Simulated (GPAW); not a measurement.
# ZrB: how losses change with momentum transfer

ZrB (space group Fm3̄m, No. 225), with a = 4.650 Å. GPAW computed the loss function with revPBE in the random-phase approximation, with local fields, on 16 × 16 × 16 k-points and with Lorentzian lines of 0.10 eV full width. Each curve belongs to one momentum that the fast electron hands over, and is widened by a Gaussian of 0.8 eV, much as a spectrometer would do.

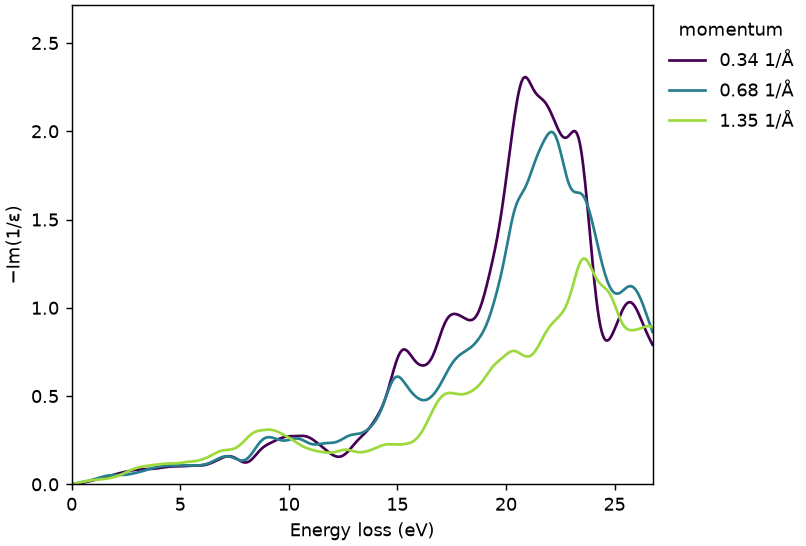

| momentum (1/Å) | highest point (eV) | its height |
| --- | --- | --- |
| 0.34 | 20.9 | 2.31 |
| 0.68 | 22.1 | 2.00 |
| 1.35 | 23.6 | 1.28 |

The highest point moves up with momentum, from 20.9 to 23.6 eV. Such a step can come from weight that passes from one maximum to another, rather than from one excitation that shifts. The momentum points along a cube edge.

Measured cost of this study's runs, whether or not they are used above (GPAW, revPBE, ZrB, 2 atoms, cutoff 450 eV), all on 1 thread of Arm Neoverse V2, shared host:

| run | k-mesh | local-field cutoff | wall time |
| --- | --- | --- | --- |
| SCF | 8×8×8 | – | 5.7 s |
| states at fixed density | 16×16×16 | – | 31 s |
| loss spectrum | 16×16×16 | 50 eV | 28 s |

Each time is that of one step. Some steps read the files of earlier runs, which need not all be listed here.
